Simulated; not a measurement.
# InAs (F-43m): lattice stability ahead of a resistivity run, part 2 of 3

The plan: relax InAs (F-43m), check its phonons, and, if the lattice is stable, compute its Eliashberg function and ρ(T).

DFT PBE, scalar-relativistic, plane waves, PAW; PAW set soft_1.

So far. Step 2 (Relaxation): The largest force is now zero by symmetry and the largest stress component 0.0062 GPa, small enough for phonons.

### Step 3. Phonons by linear response: q 2×2×2, k 4×4×4

Couplings are defined for a stable lattice alone, so phonons come first.

The input, input.yaml:

```yaml
crystal:
  lattice:
    - [0.0, 3.093434011, 3.093434011]
    - [3.093434011, 0.0, 3.093434011]
    - [3.093434011, 3.093434011, 0.0]
  atoms:
    - { symbol: In, position: [0.0, 0.0, 0.0] }
    - { symbol: As, position: [0.25, 0.25, 0.25] }
kpoints:
  mp_grid: { grid: [4, 4, 4] }
hamiltonian:
  xc: pbe
  pseudopotentials: { kind: paw, paw: { folder: soft_1 } }
scf:
  occupations: { method: methfessel_paxton, width: 0.2 }
output:
  eigenvalues: true
phonons:
  method: dfpt
  qmesh: [2, 2, 2]
  temperatures: { t_max: 1000, t_step: 50 }
  qpath:
    path:
      - [[0.0, 0.0, 0.0], [-0.5, -0.5, 0.0], [-0.375, -0.375, 0.25]]
      - [[-0.375, 0.0, 0.375], [0.0, 0.0, 0.0], [0.0, 0.0, 0.5], [-0.5, -0.25, 0.25], [-0.5, -0.5, 0.0]]
    npoints: 10
```

The run is started by

```console
> dft run input.yaml --threads 4 --pin off --max-ram 12288MiB --backend cpu --events-out ev --progress --plain --runs-dir out
```

Numbers of over 12 decimals in the logs are rounded to 6 here.

The log of the run:

```text
Warning: phonons: the dynamical matrix that this run interpolates holds no multipole term above the dipole-dipole one, and a site of this crystal is no centre of inversion, so its interpolated transverse optical and acoustic branches and sound speeds can stay off near Gamma, and the density of states and the thermodynamics with them. What a run solves at a wave vector of phonons.qpoints, Gamma apart, where the deck admits one, is free of this, and under fd what a larger phonons.supercell samples
[...]
Crystal: 2 atoms, lattice volume = 59.204 Å³
Basis set: ecut = 420 eV, 1139 PW (Γ), exchange–correlation on 60×60×60 points (8 copies of the dense FFT grid, shifted against one another)
Bands: 18, of which v1, the nominal top of the filled ones, is band 14 counted from 1 (13 counted from 0)
Symmetry: 24 space group operations
k-points: 8 of 64 (time reversal used)
[...]
SCF iter   1: F=—  HF=-10454.488131 eV  |F-HF|=—  |Δ(HF+E_count)|=         —  Δρ=2.85e-2  dr2=4.02e-1  ethr=3.10e-3  ⟨swp⟩=5.0  Hψ=683  notcnv=0
[...]
SCF iter  10: F=-10454.421626 eV  HF=-10454.421626 eV  |F-HF|=1.82e-12  |Δ(HF+E_count)|=  3.09e-11  S|Δr|=    0.00e0  Δρ=1.20e-8  dr2=7.05e-14  ethr=1.00e-12  ⟨swp⟩=6.0  Hψ=599  notcnv=0
SCF 1 converged in 10 iterations: F = -10454.421626 eV  dr2 = 7.05e-14
[...]
SCF iter   1: F=—  HF=-10454.421629 eV  |F-HF|=—  |Δ(HF+E_count)|=         —  Δρ=1.51e-6  dr2=5.78e-10  ethr=1.95e-7  ⟨swp⟩=2.2  Hψ=1031  notcnv=0
eigensolver tolerance schedule: the retry pair's looser diagonalisation over-reported the residual by 94619.18 of it (diagonalisation noise at an unbounded share of the residual, at the tolerance the schedule requests for it); recorded, not acted on — ethr = c·dr2/N_el stays at c = 1.0e-1
[...]
SCF iter   2: F=—  HF=-10454.421626 eV  |F-HF|=—  |Δ(HF+E_count)|=   3.49e-6  S|Δr|=    0.00e0  Δρ=1.13e-6  dr2=4.24e-10  ethr=2.06e-12  ⟨swp⟩=3.8  Hψ=379  notcnv=0
[...]
SCF iter   7: F=-10454.421626 eV  HF=-10454.421626 eV  |F-HF|=9.09e-12  |Δ(HF+E_count)|=  1.82e-12  S|Δr|=    0.00e0  Δρ=1.27e-7  dr2=4.13e-12  ethr=1.00e-12  ⟨swp⟩=2.0  Hψ=232  notcnv=0
SCF 2 converged in 7 iterations: F = -10454.421626 eV  dr2 = 4.13e-12
k-points: 18 of 64 (irreducible under 4 space group operations, time reversal used)
[...]
SCF iter   3: F=-10454.419298 eV  HF=-10454.419298 eV  |F-HF|=0.00e0  |Δ(HF+E_count)|=  2.73e-11  Δρ=1.85e-7  dr2=1.21e-11  ethr=1.00e-12  ⟨swp⟩=1.0  Hψ=932  notcnv=0
WARN: a fill by count may have filled part of one level: at k-index 0 the highest filled band, 6.843068 eV, and the lowest empty band, 6.843068 eV, stand 3.553e-15 eV apart, within the solve's uncertainty, 1.000e-5 eV. If they are one level, whatever splits it, however little, can move the result. A smearing (`scf.occupations.method` with a `width`) well over the split that the run's distortions make, where the deck  [...]
SCF 3 converged in 3 iterations: F = -10454.419298 eV  dr2 = 1.21e-11
NSCF: frozen V_eff on 8 k-points
phonons: the run's symmetry doesn't show that the Born effective charges vanish, and it interpolates frequencies without the dipole-dipole term. In a polar insulator or semiconductor they then lack LO-TO splitting, and the branches near Gamma, sound speeds, density of states, thermodynamics and thermal conductivity can be off. Where the input admits it, phonons.dielectric: true or phonons.non_analytic_term supplies t [...]
[...]
DFPT response loops at q = (0, 0, 0) (fractional): preconditioner auto → Kerker (q_TF=auto, 2.408 Å⁻¹) (partly filled bands, converged f_vac=0.121); β = 1.00, the filter's whole step (`scf.mixing.beta` (0.50) is not read by the response loops under this deck's `scf.mixing.preconditioner`; to damp them name `kerker` or `kerker_dos`, under which they read `scf.mixing.beta`, and type it under 1.00, their step now; both keys bind the ground state too); Broyden in place of MSR1
[...]
SCF converged after 10 iterations
Stability not checked: this state was not tested for a lower state beside it, because cold or Methfessel-Paxton smearing, or corrected tetrahedra, fill the levels in a way that the test cannot read (fill_not_monotonic; see scf.lower_state_search)
Free energy (F): -10454.421626 eV
[...]
Internal energy: -10454.419381 eV  (E = F + TS)
E sigma→0 (E₀):  -10454.421064 eV
Entropy (-TS):   -0.002245 eV (-1.122 meV/atom)
Fermi energy:    6.882905 eV
Step filling:    the computed levels leave a gap of 0.0000 eV = 0.0 smearing widths at the electron count; against every level under it full and every level over it empty, smearing changes F+E_penalty+E_count by -2.328 meV and its σ→0 estimate by -1.766 meV
[...]
--- Band table (eV; the first three rows and the last of 8) ---
  k-point 0: bands = [... 10 lower, -4.5985, 6.2844, 6.8431, 6.8431, 6.8431, 10.6950, 10.6950, 10.6950]
  k-point 1: bands = [... 10 lower, -4.0688, 3.2478, 6.3284, 6.3284, 7.9029, 11.3658, 11.3658, 11.7864]
  k-point 2: bands = [... 10 lower, -3.3291, 1.3966, 5.9472, 5.9472, 7.6397, 11.4580, 11.4580, 13.5831]
  k-point 7: bands = [... 10 lower, -2.8208, 1.3964, 4.1618, 4.2517, 10.7499, 11.0986, 11.6318, 12.8862]
--- Phonons (Γ-DFPT): 2 representative perturbations + reference (Σ response iterations 6) ---
  ASR residual: 8.158e-5 → 0.000e0 eV/Å²; symmetrization residual: 1.425e-5 eV/Å²
  ASR residual per site (eV/Å²): 8.16e-5 1.59e-5
  Γ frequencies (cm⁻¹): 0.00 0.00 0.00 189.10 189.10 189.10
--- Phonons (arbitrary-q DFPT): 3 irreducible q on the 2×2×2 mesh ---
  q = [0.0000, 0.0000, 0.0000] (star 1, of the zone-centre solve; hermiticity 4.78e-6, symmetrization 1.84e-12): -0.00 -0.00 -0.00 189.10 189.10 189.10
  q = [0.0000, 0.0000, -0.5000] (star 4, 2 solved perturbations on 24 of 64 k-point pairs; hermiticity 3.09e-6, symmetrization 2.66e-12): 41.14 41.14 139.10 190.18 195.29 195.29
  q = [0.0000, -0.5000, -0.5000] (star 3, 4 solved perturbations in 62 linear systems a pass and spin channel, the states on 18 of 64 k-point pairs; hermiticity 3.17e-6, symmetrization 6.80e-13): 51.91 51.91 157.63 182.66 195.71 195.71
  sum rule: each row above includes the acoustic sum rule's correction from the zone centre's row sums; it moved no ω² by more than (0.44 cm⁻¹)²
  mesh force constants: q→R imaginary residual 1.61e-17; ASR residual 8.158e-5 → 0.000e0 eV/Å²; symmetrization residual 4.441e-15 eV/Å²
  interpolated dispersion: 62 rows × 6 modes
  density of states and harmonic sums: on the 18×18×18 q-mesh, interpolated from the force constants of a 2×2×2 supercell (no non-analytic term)
  largest difference from the sums on the solved wave vectors: F 7.44e-2 eV, S 1.07e-4 and C_V 3.23e-5 eV/K
  zero-point energy: 0.050075 eV/cell   skipped modes (ω ≤ 0): 3   left out of the sums: 8.57e-5 of the cell's modes: C_V's classical limit lies that fraction below 3 k_B per atom; for a crystal, a wire or a layer, F and S can be off by more, and a phonons.interpolated_qmesh denser along its periods is the remedy for the sampling
```

Wall time 7.8 s (4 threads of Arm Neoverse V1, shared host); peak memory 0.49 GiB; 27 s of CPU time.

Numbers from this step:

| Item | Value |
| --- | --- |
| gap by band count | 8.88e-16 eV |
| zero point energy | 0.05008 eV/cell |
| share of imaginary modes in the plain interpolation between solved wavevectors | 0 |
| highest frequency, solved or plainly interpolated | 203.7 cm⁻¹ |
| Debye temperature (second moment) | 277 K |

Solved on the 2×2×2 mesh alone; all other wavevectors are interpolated. Phonon branches along the path, in cm⁻¹:

```
    point  branch 1  branch 2  branch 3  branch 4  branch 5  branch 6
        Γ         0         0         0       189       189       189
        X        52        52       158       183       196       196
        U        50        83       142       178       196       203
jump to K        50        83       142       178       196       203
        Γ         0         0         0       189       189       189
        L        41        41       139       190       195       195
        W        62        85       138       176       200       200
        X        52        52       158       183       196       196
```

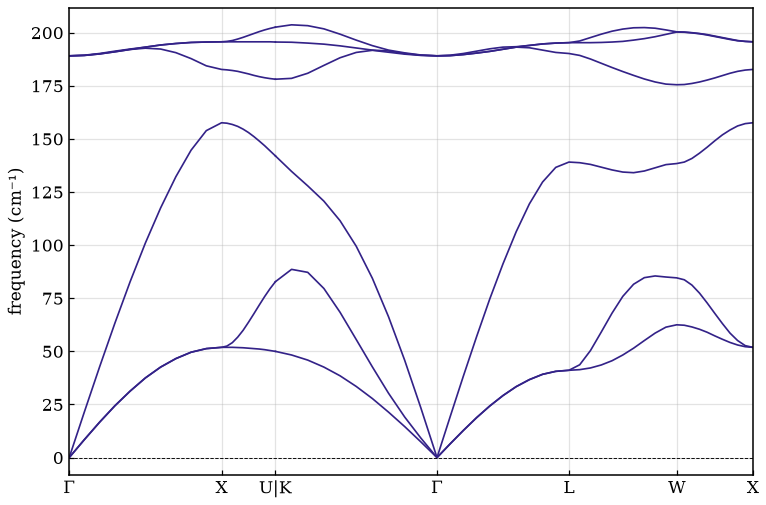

Phonon branches along the path.

Lowest modes at the softest wavevector of the mesh. Modes at q = (0.500, 0.000, 0.000), with each element's share of the kinetic energy:

```csv
mode,frequency (cm⁻¹),In %,As %
1,41.1,64,36
2,41.1,64,36
3,139.1,88,12
4,190.2,12,88
5,195.3,36,64
6,195.3,36,64
```

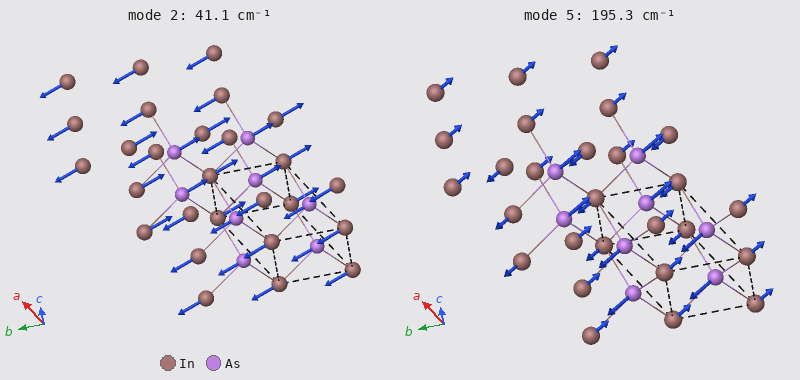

Displacement patterns of modes 2 and 5 at q = (0.500, 0.000, 0.000); arrows are exaggerated. Bonds to atoms that aren't drawn are left out. 2×2×2 cells are drawn. The axes are those of the cell as run, not the conventional ones. Some periodic images of atoms are drawn too.

The modes has structure finer than the step of the table below, so its rows give means over 10 cm⁻¹, whole bins alone (the curve runs from -10 to 220 cm⁻¹). Peaks (cm⁻¹: height): As 46.4: 0.0225, 195.2: 0.152; In 46.4: 0.0442, 134.5: 0.0424, 195.2: 0.0765.

Phonopy on the run's constants, 15x15x15 mesh, Gaussian sigma 2.0 cm⁻¹. Table of modes by wavenumber; means over each step; values in 1/cm⁻¹/cell:

```csv
wavenumber (cm⁻¹),As,In
0,4.5e-5,6.9e-5
10,5.5e-4,8.6e-4
20,0.00226,0.00364
30,0.00586,0.00992
40,0.0155,0.0286
50,0.0189,0.0393
60,0.00925,0.0198
70,0.00715,0.0146
80,0.00816,0.0167
90,0.00328,0.00668
100,0.00166,0.00357
110,0.00237,0.00585
120,0.00323,0.0102
130,0.00485,0.0267
140,0.00250,0.0214
150,4.5e-4,0.00541
160,1.8e-5,5.7e-4
170,0.00138,5.2e-5
180,0.0391,0.00481
190,0.0836,0.0385
200,0.0874,0.0417
210,0.00226,0.00104
```

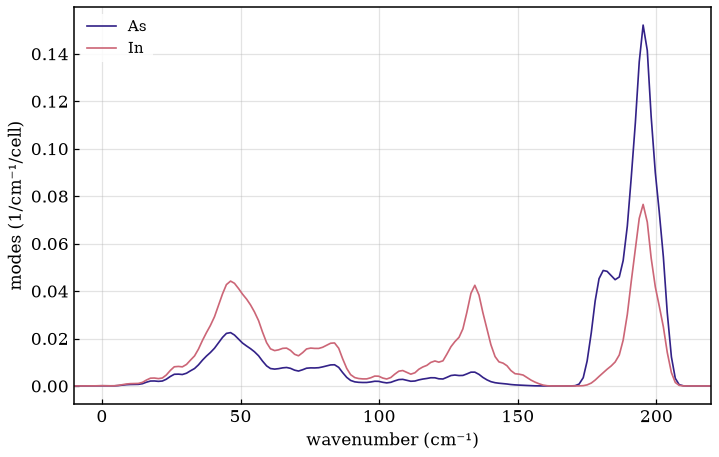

Modes against wavenumber.

No LO-TO term; unit eigenvectors of the mass-weighted matrix. Modes at Γ, with each element's share of the kinetic energy:

```csv
mode,frequency (cm⁻¹),symmetry,In %,As %
1,0.0,T2,61,39
2,0.0,T2,61,39
3,0.0,T2,61,39
4,189.1,T2,39,61
5,189.1,T2,39,61
6,189.1,T2,39,61
```

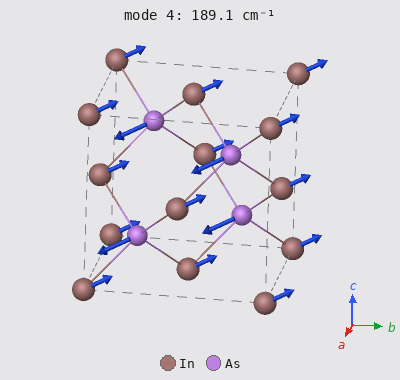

Displacement patterns of mode 4 at Γ; arrows are exaggerated. Bonds to atoms that aren't drawn are left out. Some periodic images of atoms are drawn too.

Among the solved wavevectors the lowest mode, translations apart, is 41.1 cm⁻¹, so these are real on this k mesh.

### Step 4. Coupling and resistivity: q 2×2×2, k 4×4×4, scattering 8×8×8

A first run on coarse meshes.

Edit input.yaml of step 3 so:

```diff
@@ -26 +26,6 @@
     npoints: 10
+  electrical_resistivity:
+    mesh: [8, 8, 8]
+    temperatures: [20.0, 50.0, 77.0, 100.0, 150.0, 200.0, 300.0, 400.0, 600.0, 800.0]
+  superconductivity: { mesh: [8, 8, 8], eliashberg_equations: false }
+  electron_occupations: "off"
```

The log of the run:

```text
[the first part of the log is left out]
  E_local      = -3570.215737  (includes V_loc(G=0)·N_el)
  E_nonlocal   = -66.197710
  E_hartree    = 1768.562139
  E_xc         = -212.623888
  E_vxc        = -162.194775  (∫ρ·V_xc dr)
  E_paw        = -6223.312069  (= ΣΔE_a)
  E_vpaw       = -390.323450  (= ΣTr[D̂ρ^β])
  E_aug_tail   = 0.000164  (compensation charges beyond the density's cutoff)
  E_ewald      = -2466.158520
  E_smearing   = -0.002245  (= −TS)
  E_closure    = -0.000000  (closes the sum)
  Σ components = -10454.421626   (vs F -10454.421626, Δ=0.00e0)
--- Band table (eV; the first three rows and the last of 8) ---
  k-point 0: bands = ["-28.0160", "-28.0160", "-28.0160", "-28.0102", "-28.0102", "-7.4565", "-7.4565", "-7.4565", "-7.3586", "-7.3586", "-4.5985", "6.2844", "6.8431", "6.8431", "6.8431", "10.6950", "10.6950", "10.6950"]
  k-point 1: bands = ["-28.0161", "-28.0160", "-28.0160", "-28.0101", "-28.0101", "-7.5039", "-7.4421", "-7.4421", "-7.3576", "-7.3576", "-4.0688", "3.2478", "6.3284", "6.3284", "7.9029", "11.3658", "11.3658", "11.7864"]
  k-point 2: bands = ["-28.0161", "-28.0159", "-28.0159", "-28.0101", "-28.0101", "-7.5478", "-7.4318", "-7.4318", "-7.3522", "-7.3522", "-3.3291", "1.3966", "5.9472", "5.9472", "7.6397", "11.4580", "11.4580", "13.5831"]
  k-point 7: bands = ["-28.0160", "-28.0160", "-28.0157", "-28.0102", "-28.0100", "-7.5772", "-7.4177", "-7.3982", "-7.3701", "-7.3519", "-2.8208", "1.3964", "4.1618", "4.2517", "10.7499", "11.0986", "11.6318", "12.8862"]
--- Phonons (Γ-DFPT): 2 representative perturbations + reference (Σ response iterations 9) ---
  ASR residual: 2.125e-6 → 0.000e0 eV/Å²; symmetrization residual: 8.247e-7 eV/Å²
  ASR residual per site (eV/Å²): 2.12e-6 1.16e-6
  Γ frequencies (cm⁻¹): 0.00 0.00 0.00 189.09 189.09 189.09
--- Phonons (arbitrary-q DFPT): 3 irreducible q on the 2×2×2 mesh ---
  q = [0.0000, 0.0000, 0.0000] (star 1, of the zone-centre solve; hermiticity 2.77e-7, symmetrization 1.84e-12): -0.00 -0.00 -0.00 189.09 189.09 189.09
  q = [0.0000, 0.0000, -0.5000] (star 4, 2 solved perturbations on 24 of 64 k-point pairs; hermiticity 1.18e-7, symmetrization 2.66e-12): 41.14 41.14 139.10 190.18 195.29 195.29
  q = [0.0000, -0.5000, -0.5000] (star 3, 4 solved perturbations in 62 linear systems a pass and spin channel, the states on 18 of 64 k-point pairs; hermiticity 1.40e-7, symmetrization 1.09e-12): 51.91 51.91 157.63 182.66 195.71 195.71
  sum rule: each row above includes the acoustic sum rule's correction from the zone centre's row sums; it moved no ω² by more than (0.07 cm⁻¹)²
  mesh force constants: q→R imaginary residual 1.61e-17; ASR residual 2.125e-6 → 0.000e0 eV/Å²; symmetrization residual 4.441e-15 eV/Å²
  interpolated dispersion: 62 rows × 6 modes
  density of states and harmonic sums: on the 18×18×18 q-mesh, interpolated from the force constants of a 2×2×2 supercell (no non-analytic term)
  largest difference from the sums on the solved wave vectors: F 7.44e-2 eV, S 1.07e-4 and C_V 3.23e-5 eV/K
  zero-point energy: 0.050076 eV/cell   skipped modes (ω ≤ 0): 3   left out of the sums: 8.57e-5 of the cell's modes: C_V's classical limit lies that fraction below 3 k_B per atom; for a crystal, a wire or a layer, F and S can be off by more, and a phonons.interpolated_qmesh denser along its periods is the remedy for the sampling
Error: electrical resistivity: no band crosses the Fermi level on the mesh, and what is asked for on it is of metals alone: remove phonons.electrical_resistivity and phonons.superconductivity, or, if the crystal is a metal, choose a denser mesh (phonons.electrical_resistivity.mesh and phonons.superconductivity.mesh)
The harmonic force constants that this run solved are whole in <dir>
```

Wall time 10 s (4 threads); peak memory 0.49 GiB.

The run ended with an error.

The program's message: “electrical resistivity: no band crosses the Fermi level on the mesh, and what is asked for on it is of metals alone: remove phonons.electrical_resistivity and phonons.superconductivity, or, if the cry …”

No band crosses the Fermi level on this mesh, so there is nothing to scatter: at this level the crystal is a semimetal or has a gap.

### Step 5. Electron–phonon run: q 2×2×2, k 6×6×6, scattering 12×12×12

The next rung changes the k mesh of the density and its response; the scattering mesh, which samples the Fermi surface.

Edit input.yaml of step 4 so:

```diff
@@ -9,3 +9,3 @@
 kpoints:
-  mp_grid: { grid: [4, 4, 4] }
+  mp_grid: { grid: [6, 6, 6] }
 hamiltonian:
@@ -27,5 +27,4 @@
   electrical_resistivity:
-    mesh: [8, 8, 8]
+    mesh: [12, 12, 12]
     temperatures: [20.0, 50.0, 77.0, 100.0, 150.0, 200.0, 300.0, 400.0, 600.0, 800.0]
-  superconductivity: { mesh: [8, 8, 8], eliashberg_equations: false }
-  electron_occupations: "off"
+  superconductivity: { mesh: [12, 12, 12] }
```

The log of the run:

```text
[the first part of the log is left out]
  E_local      = -3569.026538  (includes V_loc(G=0)·N_el)
  E_nonlocal   = -66.218151
  E_hartree    = 1767.499325
  E_xc         = -212.586261
  E_vxc        = -162.139258  (∫ρ·V_xc dr)
  E_paw        = -6223.202493  (= ΣΔE_a)
  E_vpaw       = -390.157950  (= ΣTr[D̂ρ^β])
  E_aug_tail   = 0.000164  (compensation charges beyond the density's cutoff)
  E_ewald      = -2466.158520
  E_smearing   = 0.001437  (= −TS)
  E_closure    = 0.000000  (closes the sum)
  Σ components = -10454.527699   (vs F -10454.527699, Δ=0.00e0)
--- Band table (eV; the first three rows and the last of 16) ---
  k-point 0: bands = ["-28.0910", "-28.0910", "-28.0910", "-28.0852", "-28.0852", "-7.4589", "-7.4589", "-7.4589", "-7.3597", "-7.3597", "-4.6331", "6.2623", "6.8095", "6.8095", "6.8095", "10.6858", "10.6858", "10.6858"]
  k-point 1: bands = ["-28.0910", "-28.0910", "-28.0910", "-28.0852", "-28.0852", "-7.4836", "-7.4512", "-7.4512", "-7.3597", "-7.3597", "-4.3850", "4.3075", "6.5301", "6.5301", "7.8539", "11.0012", "11.0942", "11.0942"]
  k-point 2: bands = ["-28.0911", "-28.0909", "-28.0909", "-28.0851", "-28.0851", "-7.5300", "-7.4386", "-7.4386", "-7.3566", "-7.3566", "-3.7750", "2.2904", "6.0967", "6.0967", "7.7657", "11.4620", "11.4620", "12.7131"]
  k-point 15: bands = ["-28.0912", "-28.0908", "-28.0906", "-28.0852", "-28.0849", "-7.5870", "-7.4132", "-7.3995", "-7.3761", "-7.3492", "-2.8712", "1.3487", "4.2675", "4.3337", "9.9022", "10.0881", "13.0163", "13.6125"]
--- Phonons (Γ-DFPT): 2 representative perturbations + reference (Σ response iterations 8) ---
  ASR residual: 9.796e-6 → 0.000e0 eV/Å²; symmetrization residual: 5.104e-7 eV/Å²
  ASR residual per site (eV/Å²): 3.33e-6 9.80e-6
  Γ frequencies (cm⁻¹): 0.00 0.00 0.00 197.28 197.28 197.28
--- Phonons (arbitrary-q DFPT): 3 irreducible q on the 2×2×2 mesh ---
  q = [0.0000, 0.0000, 0.0000] (star 1, of the zone-centre solve; hermiticity 1.57e-7, symmetrization 3.32e-12): -0.00 -0.00 0.00 197.28 197.28 197.28
  q = [0.0000, 0.0000, -0.5000] (star 4, 2 solved perturbations on 68 of 216 k-point pairs; hermiticity 8.99e-8, symmetrization 2.05e-12): 41.96 41.96 142.67 190.73 197.96 197.96
  q = [0.0000, -0.5000, -0.5000] (star 3, 4 solved perturbations in 152 linear systems a pass and spin channel, the states on 46 of 216 k-point pairs; hermiticity 1.28e-8, symmetrization 5.61e-13): 50.46 50.46 158.35 183.59 198.09 198.09
  sum rule: each row above includes the acoustic sum rule's correction from the zone centre's row sums; it moved no ω² by more than (0.19 cm⁻¹)²
  mesh force constants: q→R imaginary residual 1.60e-17; ASR residual 9.796e-6 → 0.000e0 eV/Å²; symmetrization residual 4.441e-15 eV/Å²
  interpolated dispersion: 62 rows × 6 modes
  density of states and harmonic sums: on the 18×18×18 q-mesh, interpolated from the force constants of a 2×2×2 supercell (no non-analytic term)
  largest difference from the sums on the solved wave vectors: F 7.43e-2 eV, S 1.07e-4 and C_V 3.23e-5 eV/K
  zero-point energy: 0.050696 eV/cell   skipped modes (ω ≤ 0): 3   left out of the sums: 8.57e-5 of the cell's modes: C_V's classical limit lies that fraction below 3 k_B per atom; for a crystal, a wire or a layer, F and S can be off by more, and a phonons.interpolated_qmesh denser along its periods is the remedy for the sampling
Error: electrical resistivity: no band crosses the Fermi level on the mesh, and what is asked for on it is of metals alone: remove phonons.electrical_resistivity and phonons.superconductivity, or, if the crystal is a metal, choose a denser mesh (phonons.electrical_resistivity.mesh and phonons.superconductivity.mesh)
The harmonic force constants that this run solved are whole in <dir>
```

Run time: 30 s. Hardware: 4 threads; peak memory 0.89 GiB.

The run ended with an error.

The program's message: “electrical resistivity: no band crosses the Fermi level on the mesh, and what is asked for on it is of metals alone: remove phonons.electrical_resistivity and phonons.superconductivity, or, if the cry …”

No band crosses the Fermi level on this mesh, so there is nothing to scatter: at this level the crystal is a semimetal or has a gap.

[end of part 2 of 3]

[Logs are printed without paths, hosts, clocks, repeated set-up lines and the standing remarks that a program may print on its own settings, such as how far it seeks lower states.]

[Hosts, paths, dates, database ids (printed as entryN), source tags and the programs' standing remarks are cut or masked in the printed files.]
